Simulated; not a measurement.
## Molecular dynamics, with input and output: C₂H₅BrO

C₂H₅BrO, computed with RKS BLYP/def2-SVP.

The geometry comes from this level: PBE0-D4/def2-TZVP. Figures and captions count atoms from 1; the log counts them from 0 in places.

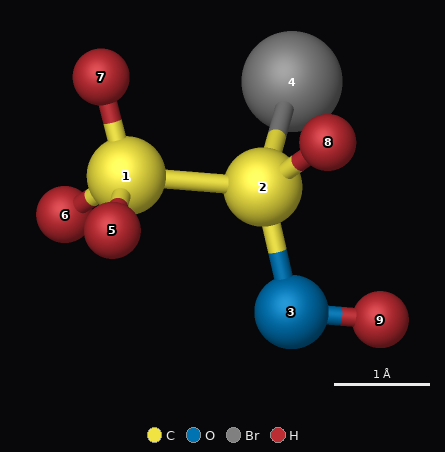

The structure as given in the input (ball-and-stick view, seen at a tilt; atoms are numbered from 1 in the order of the input). Bond lengths as drawn: Br–C 2.01 Å, C–C 1.50 Å, C–H 1.09 Å, C–O 1.37 Å and H–O 0.96 Å.

**Results in brief**

- outcome: finished
- mean temperature over the second half: 676 K
- trajectory: 50 steps, 25 fs
- ensemble: nvt_langevin
- temperature in the input: 1500 K
- time step: 0.5 fs
- potential energy (last step): −74235.6566 eV
- SCF solution under orbital rotations (last step): stable
- largest force (length of the vector) (last step): 3.276 eV/Å
- dipole moment (last step): 2.77 D
- hardware: 4 threads of Intel Xeon @ 2.30GHz, 23 GiB of memory available, shared host
- wall time: 22 s (CPU time 78 s)
- peak memory: 0.16 GiB

**Notes**

So short a trajectory is not equilibrated. The logged temperature at the start can lie below the typed one, since it is counted over all degrees of freedom. The temperature stays far from the 1500 K of the thermostat over the second half: the run isn't equilibrated.

**Input**
```yaml
crystal:
  periodic: [false, false, false]
  atoms:
    - {symbol: C, position_ang: [-0.426056, 0.685464, -0.658393]}
    - {symbol: C, position_ang: [0.307744, -0.360890, 0.124598]}
    - {symbol: O, position_ang: [0.514282, 0.083565, 1.405031]}
    - {symbol: Br, position_ang: [-0.763678, -2.057959, 0.128214]}
    - {symbol: H, position_ang: [0.184453, 1.591987, -0.690308]}
    - {symbol: H, position_ang: [-1.375331, 0.918893, -0.175578]}
    - {symbol: H, position_ang: [-0.615124, 0.344789, -1.675091]}
    - {symbol: H, position_ang: [1.227555, -0.687304, -0.364665]}
    - {symbol: H, position_ang: [1.034453, -0.564943, 1.889189]}
basis:
  gaussian: {orbitals: def2-SVP}
hamiltonian: {xc: {name: BLYP}}
md: {timestep: 0.5 fs, n_steps: 50, ensemble: nvt_langevin, temperature: 1500, initial_velocities: maxwell_boltzmann, friction: 0.01, seed: 86}
```

Command:
```bash
dft run in.yaml --threads 4 --pin off --events-out ev --progress --plain --max-ram 10444MiB
```

**The program's output**
```
Functional definition: BLYP
  name "BLYP"
  cite "Becke, Phys. Rev. A 38, 3098 (1988) doi:10.1103/PhysRevA.38.3098"
  cite "Lee, Yang & Parr, Phys. Rev. B 37, 785 (1988) doi:10.1103/PhysRevB.37.785"
  parameter beta = 0.0042
  parameter a = 0.04918
  parameter b = 0.132
  parameter c = 0.2533
  parameter d = 0.349
  exchange = b88_x(beta = beta)
  correlation = lyp_c(a = a, b = b, c = c, d = d)
1094 factors; their error is unknown
mean field evaluation 1: about -74226.7392 eV, gradient 6.6e1 eV
mean field evaluation 2: about -74202.6493 eV, gradient 1.2e2 eV
mean field evaluation 4: about -74236.1760 eV, gradient 8.5e0 eV
mean field evaluation 8: about -74236.3211 eV, gradient 1.8e-1 eV
mean field evaluation 16: about -74236.2357 eV, gradient 1.3e-4 eV
mean field -74236.23574294 eV, -2728.1313444253 hartree, gradient 2.0e-5 eV, S^2 0.000000; 0 other end points of the search recorded, 0 dependent functions left out
the calculation of the forces begins
reference -74236.23603147 eV, -2728.1313550283 hartree; 30, 30 occupied and 69, 69 virtual orbitals, 1094 factors
md step     0: t =     0.00 fs  T =  1333.3 K  F+E_penalty+E_count = -74236.23574294 eV  E_kin = 1.551120 eV  (27 SCF iters)
these checks for a lower state are left out or cut short: starts, cluster_reference, orbital_swaps, neighbouring_geometries, increment
1094 factors; their error is unknown
mean field -74236.21195902 eV, -2728.1304703823 hartree, gradient 2.0e-5 eV, S^2 0.000000; 0 other end points of the search recorded, 0 dependent functions left out
the calculation of the forces begins
reference -74236.21224981 eV, -2728.1304810684 hartree; 30, 30 occupied and 69, 69 virtual orbitals, 1094 factors
md step     1: t =     0.50 fs  T =  1360.4 K  F+E_penalty+E_count = -74236.21195902 eV  E_kin = 1.582659 eV  (30 SCF iters)
[... from here on the SCF iterations and repeated set-up lines of each step are left out, up to the last step ...]
md step     2: t =     1.00 fs  T =  1258.9 K  F+E_penalty+E_count = -74236.09283252 eV  E_kin = 1.464528 eV  (31 SCF iters)
md step     3: t =     1.50 fs  T =  1058.4 K  F+E_penalty+E_count = -74235.91842879 eV  E_kin = 1.231279 eV  (30 SCF iters)
md step     4: t =     2.00 fs  T =   948.2 K  F+E_penalty+E_count = -74235.73943045 eV  E_kin = 1.103062 eV  (31 SCF iters)
md step     5: t =     2.50 fs  T =   818.7 K  F+E_penalty+E_count = -74235.58581904 eV  E_kin = 0.952418 eV  (31 SCF iters)
md step     6: t =     3.00 fs  T =   706.6 K  F+E_penalty+E_count = -74235.46074351 eV  E_kin = 0.822062 eV  (31 SCF iters)
md step     7: t =     3.50 fs  T =   635.4 K  F+E_penalty+E_count = -74235.36569311 eV  E_kin = 0.739167 eV  (32 SCF iters)
md step     8: t =     4.00 fs  T =   531.3 K  F+E_penalty+E_count = -74235.31584049 eV  E_kin = 0.618029 eV  (31 SCF iters)
md step     9: t =     4.50 fs  T =   576.6 K  F+E_penalty+E_count = -74235.30273700 eV  E_kin = 0.670730 eV  (33 SCF iters)
md step    10: t =     5.00 fs  T =   539.5 K  F+E_penalty+E_count = -74235.30312329 eV  E_kin = 0.627628 eV  (32 SCF iters)
md step    11: t =     5.50 fs  T =   455.6 K  F+E_penalty+E_count = -74235.29446552 eV  E_kin = 0.529968 eV  (32 SCF iters)
md step    12: t =     6.00 fs  T =   480.3 K  F+E_penalty+E_count = -74235.26312563 eV  E_kin = 0.558697 eV  (32 SCF iters)
md step    13: t =     6.50 fs  T =   425.4 K  F+E_penalty+E_count = -74235.20534634 eV  E_kin = 0.494885 eV  (32 SCF iters)
md step    14: t =     7.00 fs  T =   400.9 K  F+E_penalty+E_count = -74235.15376460 eV  E_kin = 0.466399 eV  (31 SCF iters)
md step    15: t =     7.50 fs  T =   394.7 K  F+E_penalty+E_count = -74235.14677939 eV  E_kin = 0.459117 eV  (31 SCF iters)
md step    16: t =     8.00 fs  T =   414.5 K  F+E_penalty+E_count = -74235.18954792 eV  E_kin = 0.482197 eV  (31 SCF iters)
md step    17: t =     8.50 fs  T =   525.3 K  F+E_penalty+E_count = -74235.27425927 eV  E_kin = 0.611068 eV  (30 SCF iters)
md step    18: t =     9.00 fs  T =   559.2 K  F+E_penalty+E_count = -74235.37829557 eV  E_kin = 0.650542 eV  (32 SCF iters)
md step    19: t =     9.50 fs  T =   688.6 K  F+E_penalty+E_count = -74235.49471933 eV  E_kin = 0.801121 eV  (32 SCF iters)
md step    20: t =    10.00 fs  T =   757.5 K  F+E_penalty+E_count = -74235.62131542 eV  E_kin = 0.881268 eV  (31 SCF iters)
md step    21: t =    10.50 fs  T =   885.9 K  F+E_penalty+E_count = -74235.74511859 eV  E_kin = 1.030582 eV  (30 SCF iters)
md step    22: t =    11.00 fs  T =   896.5 K  F+E_penalty+E_count = -74235.85467896 eV  E_kin = 1.042937 eV  (31 SCF iters)
md step    23: t =    11.50 fs  T =  1009.2 K  F+E_penalty+E_count = -74235.92821724 eV  E_kin = 1.174057 eV  (31 SCF iters)
md step    24: t =    12.00 fs  T =  1013.3 K  F+E_penalty+E_count = -74235.95422073 eV  E_kin = 1.178840 eV  (31 SCF iters)
md step    25: t =    12.50 fs  T =  1000.4 K  F+E_penalty+E_count = -74235.94160287 eV  E_kin = 1.163837 eV  (31 SCF iters)
md step    26: t =    13.00 fs  T =   969.8 K  F+E_penalty+E_count = -74235.90338842 eV  E_kin = 1.128180 eV  (31 SCF iters)
md step    27: t =    13.50 fs  T =   928.5 K  F+E_penalty+E_count = -74235.85038250 eV  E_kin = 1.080129 eV  (31 SCF iters)
md step    28: t =    14.00 fs  T =   859.3 K  F+E_penalty+E_count = -74235.79217549 eV  E_kin = 0.999639 eV  (31 SCF iters)
md step    29: t =    14.50 fs  T =   781.3 K  F+E_penalty+E_count = -74235.72980595 eV  E_kin = 0.908920 eV  (31 SCF iters)
md step    30: t =    15.00 fs  T =   705.4 K  F+E_penalty+E_count = -74235.65645352 eV  E_kin = 0.820623 eV  (31 SCF iters)
md step    31: t =    15.50 fs  T =   697.4 K  F+E_penalty+E_count = -74235.57676167 eV  E_kin = 0.811310 eV  (31 SCF iters)
md step    32: t =    16.00 fs  T =   582.3 K  F+E_penalty+E_count = -74235.50787349 eV  E_kin = 0.677463 eV  (31 SCF iters)
md step    33: t =    16.50 fs  T =   546.4 K  F+E_penalty+E_count = -74235.45899940 eV  E_kin = 0.635654 eV  (31 SCF iters)
md step    34: t =    17.00 fs  T =   517.0 K  F+E_penalty+E_count = -74235.44703586 eV  E_kin = 0.601500 eV  (31 SCF iters)
md step    35: t =    17.50 fs  T =   579.7 K  F+E_penalty+E_count = -74235.48796916 eV  E_kin = 0.674423 eV  (31 SCF iters)
md step    36: t =    18.00 fs  T =   641.2 K  F+E_penalty+E_count = -74235.55510864 eV  E_kin = 0.745984 eV  (31 SCF iters)
md step    37: t =    18.50 fs  T =   703.4 K  F+E_penalty+E_count = -74235.60814529 eV  E_kin = 0.818241 eV  (30 SCF iters)
md step    38: t =    19.00 fs  T =   742.5 K  F+E_penalty+E_count = -74235.61568467 eV  E_kin = 0.863817 eV  (30 SCF iters)
md step    39: t =    19.50 fs  T =   687.0 K  F+E_penalty+E_count = -74235.57219964 eV  E_kin = 0.799205 eV  (31 SCF iters)
md step    40: t =    20.00 fs  T =   573.0 K  F+E_penalty+E_count = -74235.50285691 eV  E_kin = 0.666545 eV  (32 SCF iters)
md step    41: t =    20.50 fs  T =   512.3 K  F+E_penalty+E_count = -74235.44678797 eV  E_kin = 0.595955 eV  (31 SCF iters)
md step    42: t =    21.00 fs  T =   497.3 K  F+E_penalty+E_count = -74235.43278535 eV  E_kin = 0.578504 eV  (32 SCF iters)
md step    43: t =    21.50 fs  T =   515.2 K  F+E_penalty+E_count = -74235.48311058 eV  E_kin = 0.599344 eV  (31 SCF iters)
md step    44: t =    22.00 fs  T =   608.7 K  F+E_penalty+E_count = -74235.58409006 eV  E_kin = 0.708156 eV  (31 SCF iters)
md step    45: t =    22.50 fs  T =   658.7 K  F+E_penalty+E_count = -74235.69646526 eV  E_kin = 0.766275 eV  (31 SCF iters)
md step    46: t =    23.00 fs  T =   720.2 K  F+E_penalty+E_count = -74235.79165553 eV  E_kin = 0.837827 eV  (32 SCF iters)
md step    47: t =    23.50 fs  T =   710.7 K  F+E_penalty+E_count = -74235.83902324 eV  E_kin = 0.826728 eV  (31 SCF iters)
md step    48: t =    24.00 fs  T =   671.8 K  F+E_penalty+E_count = -74235.82525948 eV  E_kin = 0.781522 eV  (31 SCF iters)
md step    49: t =    24.50 fs  T =   625.1 K  F+E_penalty+E_count = -74235.75874711 eV  E_kin = 0.727254 eV  (31 SCF iters)
these checks for a lower state are left out or cut short: starts, cluster_reference, orbital_swaps, neighbouring_geometries, increment
1094 factors; their error is unknown
mean field -74235.65631212 eV, -2728.1100507351 hartree, gradient 2.3e-5 eV, S^2 0.000000; 0 other end points of the search recorded, 0 dependent functions left out
the calculation of the forces begins
reference -74235.65660990 eV, -2728.1100616785 hartree; 30, 30 occupied and 69, 69 virtual orbitals, 1094 factors
1094 factors; their error is unknown
mean field evaluation 416: about -74235.7258 eV, gradient 2.4e0 eV
mean field -74235.65631212 eV, -2728.1100507351 hartree, gradient 2.4e-5 eV, S^2 0.000000; 1 other end points of the search recorded, 0 dependent functions left out
the calculation of the forces begins
reference -74235.65660990 eV, -2728.1100616785 hartree; 30, 30 occupied and 69, 69 virtual orbitals, 1094 factors
md step    50: t =    25.00 fs  T =   553.9 K  F+E_penalty+E_count = -74235.65631212 eV  E_kin = 0.644385 eV  (28 SCF iters)
```

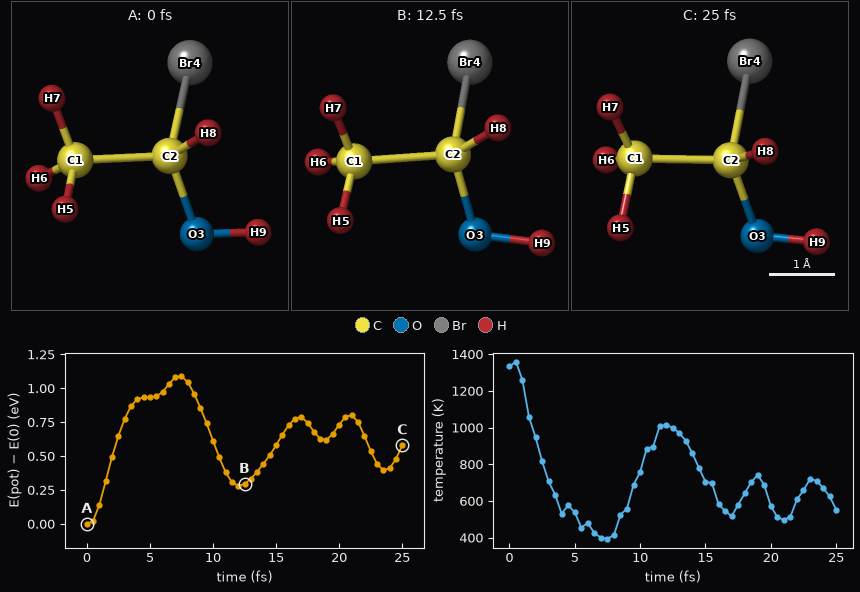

Frames of the molecular dynamics (ball-and-stick, seen at a tilt) above the curves, on which the letters mark them. The trajectory kept here has 51 frames over 25 fs. The temperature starts at 1333 K, ranges from 395 to 1360 K and averages 676 K over the second half. The potential energy ends 0.579 eV above its first value. After an unweighted best fit of the last frame on the first, the root-mean-square displacement is 0.21 Å, and Br4 has moved furthest (0.38 Å).

```
Total energy: -74235.65660990 eV, -2728.1100616785 hartree
Atom 0 at    -0.494029     0.672464    -0.619388 Å, force     1.497886     2.096417     2.023883 eV/Å
Atom 1 at     0.406905    -0.273948     0.123300 Å, force     1.297700    -0.067339    -0.478673 eV/Å
Atom 2 at     0.540038     0.076862     1.453168 Å, force    -1.910557     1.333835    -1.200362 eV/Å
Atom 3 at    -0.748737    -2.107241     0.137200 Å, force     0.858948     0.044351    -0.343302 eV/Å
Atom 4 at    -0.143983     1.714859    -0.228338 Å, force    -0.275399    -0.982240    -1.114568 eV/Å
Atom 5 at    -1.454750     0.584667    -0.186897 Å, force    -1.829416    -0.154386     0.357656 eV/Å
Atom 6 at    -0.514659     0.568614    -1.686385 Å, force     0.125255    -0.090987    -1.016038 eV/Å
Atom 7 at     1.471827    -0.288586    -0.409706 Å, force    -1.737487    -0.966585     0.746952 eV/Å
Atom 8 at     1.298156    -0.347785     1.787768 Å, force     1.973071    -1.213068     1.024452 eV/Å
Dipole moment:     0.456270     0.350250    -0.029907 e Å
```

**Trajectory as extended XYZ (Å, eV, eV/Å), 11 of the 51 frames kept, from step=0 to step=50**
```
9
Properties=species:S:1:pos:R:3:forces:R:3 step=0 time_fs=0.0 energy=-74236.23574 temperature=1333.3
C    -0.4261    0.6855   -0.6584    0.0322   0.0592  -0.1088
C     0.3077   -0.3609    0.1246    0.0988   0.1457   0.1174
O     0.5143    0.0836    1.4050   -0.2781   0.8129   0.2984
Br   -0.7637   -2.0580    0.1282   -0.4661  -0.8285  -0.0279
H     0.1845    1.5920   -0.6903    0.2801   0.4838  -0.0337
H    -1.3753    0.9189   -0.1756   -0.4811   0.1402   0.2399
H    -0.6151    0.3448   -1.6751   -0.1101  -0.1286  -0.5315
H     1.2276   -0.6873   -0.3647    0.5012  -0.1705  -0.3266
H     1.0345   -0.5649    1.8892    0.4231  -0.5141   0.3726
9
Properties=species:S:1:pos:R:3:forces:R:3 step=5 time_fs=2.5 energy=-74235.58582 temperature=818.7
C    -0.4507    0.6875   -0.6770    3.6447   1.3070   0.9065
C     0.3242   -0.3744    0.1538    0.5883  -0.5904  -3.1351
O     0.4928    0.0862    1.3915    2.5328  -1.0907   3.0575
Br   -0.7609   -2.0571    0.1266   -1.0499  -1.2485   0.1615
H     0.1180    1.7244   -0.5650   -0.3886  -1.7205  -0.6603
H    -1.3239    0.9478   -0.1659   -2.4056  -0.0096   0.7523
H    -0.5373    0.3494   -1.6963   -0.3886   0.0526  -0.8376
H     1.1979   -0.8964   -0.4675   -0.7552   1.6546   1.3618
H     1.1224   -0.5557    1.9586   -1.7779   1.6455  -1.6067
9
Properties=species:S:1:pos:R:3:forces:R:3 step=10 time_fs=5.0 energy=-74235.30312 temperature=539.5
C    -0.4563    0.6951   -0.6877    1.3932   1.2716   1.9126
C     0.3439   -0.3916    0.1686   -0.7079  -0.2092  -4.4251
O     0.4805    0.0864    1.3859    2.0436   0.0565   2.6881
Br   -0.7612   -2.0562    0.1256   -1.3935  -1.5321   0.2840
H     0.0220    1.7621   -0.4665    0.1021  -1.7853  -1.1009
H    -1.4018    0.9747   -0.1359   -0.0797  -1.0881  -0.8382
H    -0.4736    0.3440   -1.7474   -0.4829   0.6589   0.3702
H     1.1262   -0.9963   -0.5002   -0.0856   2.1361   1.6530
H     1.1245   -0.4621    1.9293   -0.7894   0.4916  -0.5437
9
Properties=species:S:1:pos:R:3:forces:R:3 step=15 time_fs=7.5 energy=-74235.14678 temperature=394.7
C    -0.4552    0.7073   -0.6787   -0.6986  -0.8993   1.4478
C     0.3623   -0.4032    0.1633   -3.0959   1.6440  -2.6451
O     0.4783    0.0896    1.3906   -1.6908   2.6448  -0.7766
Br   -0.7610   -2.0586    0.1263   -1.3527  -1.5446   0.2591
H    -0.0626    1.7063   -0.4391    1.0836   0.1848  -0.6807
H    -1.4952    0.9409   -0.1376    1.3188  -1.3446  -1.4002
H    -0.4372    0.3616   -1.7593   -0.5547   0.8399   0.8014
H     1.0670   -0.9703   -0.4426    1.8025   0.9229   0.2877
H     1.1013   -0.3644    1.8573    3.1878  -2.4479   2.7067
9
Properties=species:S:1:pos:R:3:forces:R:3 step=20 time_fs=10.0 energy=-74235.62131 temperature=757.5
C    -0.4590    0.7125   -0.6535   -1.0846  -3.0628   0.4635
C     0.3627   -0.4007    0.1433   -3.9640   2.5171  -0.1970
O     0.4762    0.0976    1.3976    1.9113  -0.2974   1.3337
Br   -0.7584   -2.0633    0.1269   -0.9494  -1.2782   0.0966
H    -0.0763    1.6537   -0.4556    1.7689   2.4609   0.1637
H    -1.5073    0.8498   -0.2102    0.7943  -0.8249  -0.6587
H    -0.4352    0.4317   -1.7195   -0.4197   0.3183  -0.1270
H     1.1199   -0.8899   -0.3772    2.6616  -0.1080  -0.8688
H     1.2177   -0.3702    1.8742   -0.7185   0.2750  -0.2059
9
Properties=species:S:1:pos:R:3:forces:R:3 step=25 time_fs=12.5 energy=-74235.94160 temperature=1000.4
C    -0.4683    0.7054   -0.6330    2.0994  -0.0536   0.1765
C     0.3499   -0.3892    0.1223   -0.0675   0.8508  -0.1975
O     0.4799    0.1061    1.4118    2.7696  -1.2444   1.2385
Br   -0.7561   -2.0712    0.1282   -0.4005  -0.8268  -0.0704
H     0.0075    1.7099   -0.4803   -0.1596  -0.3899   0.1638
H    -1.4890    0.7163   -0.3118   -1.0835   0.0315   0.5678
H    -0.4414    0.5207   -1.6880   -0.1168  -0.3268  -1.2803
H     1.3126   -0.8039   -0.3478   -0.8824   0.9356   0.3126
H     1.3073   -0.3618    1.8548   -2.1588   1.0235  -0.9110
9
Properties=species:S:1:pos:R:3:forces:R:3 step=30 time_fs=15.0 energy=-74235.65645 temperature=705.4
C    -0.4731    0.6992   -0.6114    2.0850   1.1693  -1.7164
C     0.3409   -0.3732    0.1027    2.4490   0.4963   0.7121
O     0.4965    0.1087    1.4271   -0.0617  -0.1188  -0.5185
Br   -0.7561   -2.0793    0.1317    0.1131  -0.4100  -0.2085
H     0.0641    1.7531   -0.5078   -1.3125  -1.6441   0.4053
H    -1.5217    0.5858   -0.3739   -0.7079   0.6019   0.7792
H    -0.4656    0.5681   -1.7137    0.1545  -0.3858  -0.0713
H     1.4801   -0.6573   -0.3107   -2.8508   0.5600   0.3473
H     1.2899   -0.3074    1.7991    0.1312  -0.2686   0.2709
9
Properties=species:S:1:pos:R:3:forces:R:3 step=35 time_fs=17.5 energy=-74235.48797 temperature=579.7
C    -0.4679    0.6967   -0.5996   -0.9052   0.2858  -2.5661
C     0.3495   -0.3513    0.0927    2.4432   0.5669   1.5481
O     0.5128    0.1045    1.4402   -3.2069   1.2733  -1.7663
Br   -0.7557   -2.0875    0.1341    0.5028  -0.1293  -0.3016
H     0.0432    1.7126   -0.5105   -0.9810  -0.6428   0.6514
H    -1.5772    0.5057   -0.3492    1.2813   1.1252   0.2939
H    -0.5036    0.6039   -1.7471    0.2986  -0.4880   1.0209
H     1.4885   -0.4868   -0.2564   -2.3448  -0.3854  -0.2716
H     1.2812   -0.2707    1.7656    2.9120  -1.6056   1.3911
9
Properties=species:S:1:pos:R:3:forces:R:3 step=40 time_fs=20.0 energy=-74235.50286 temperature=573.0
C    -0.4646    0.6956   -0.6048   -2.9065  -1.9856  -1.7714
C     0.3742   -0.3241    0.0912   -1.4552   0.6267   2.5693
O     0.5228    0.0976    1.4433    0.8113  -0.4843   0.4892
Br   -0.7550   -2.0949    0.1360    0.7766   0.0097  -0.3829
H    -0.0322    1.6426   -0.4534    0.3299   2.0391   0.7918
H    -1.5731    0.4966   -0.2829    1.6172   1.0983  -0.1281
H    -0.5281    0.6174   -1.7392    0.3446  -0.4966   0.7847
H     1.3793   -0.3448   -0.2032    1.8498  -1.2785  -1.8053
H     1.3756   -0.3126    1.8071   -1.3678   0.4711  -0.5473
9
Properties=species:S:1:pos:R:3:forces:R:3 step=45 time_fs=22.5 energy=-74235.69647 temperature=658.7
C    -0.4777    0.6839   -0.6193   -0.8109  -0.0147   0.7415
C     0.3933   -0.2981    0.1051   -1.7236   0.3165   1.8624
O     0.5300    0.0882    1.4453    1.7246  -0.7751   0.8701
Br   -0.7527   -2.1012    0.1376    0.8545   0.0262  -0.3877
H    -0.0874    1.6622   -0.3339   -0.0013   0.7269  -0.0649
H    -1.5028    0.5452   -0.2304   -0.1032   0.4278   0.0249
H    -0.5378    0.5941   -1.6999    0.2954  -0.3063  -0.6395
H     1.3742   -0.2910   -0.2670    1.8721  -1.3163  -1.5240
H     1.3970   -0.3515    1.8211   -2.1074   0.9151  -0.8830
9
Properties=species:S:1:pos:R:3:forces:R:3 step=50 time_fs=25.0 energy=-74235.65631 temperature=553.9
C    -0.4940    0.6725   -0.6194    1.4979   2.0964   2.0239
C     0.4069   -0.2739    0.1233    1.2977  -0.0673  -0.4787
O     0.5400    0.0769    1.4532   -1.9106   1.3338  -1.2004
Br   -0.7487   -2.1072    0.1372    0.8589   0.0444  -0.3433
H    -0.1440    1.7149   -0.2283   -0.2754  -0.9822  -1.1146
H    -1.4547    0.5847   -0.1869   -1.8294  -0.1544   0.3577
H    -0.5147    0.5686   -1.6864    0.1253  -0.0910  -1.0160
H     1.4718   -0.2886   -0.4097   -1.7375  -0.9666   0.7470
H     1.2982   -0.3478    1.7878    1.9731  -1.2131   1.0245
```
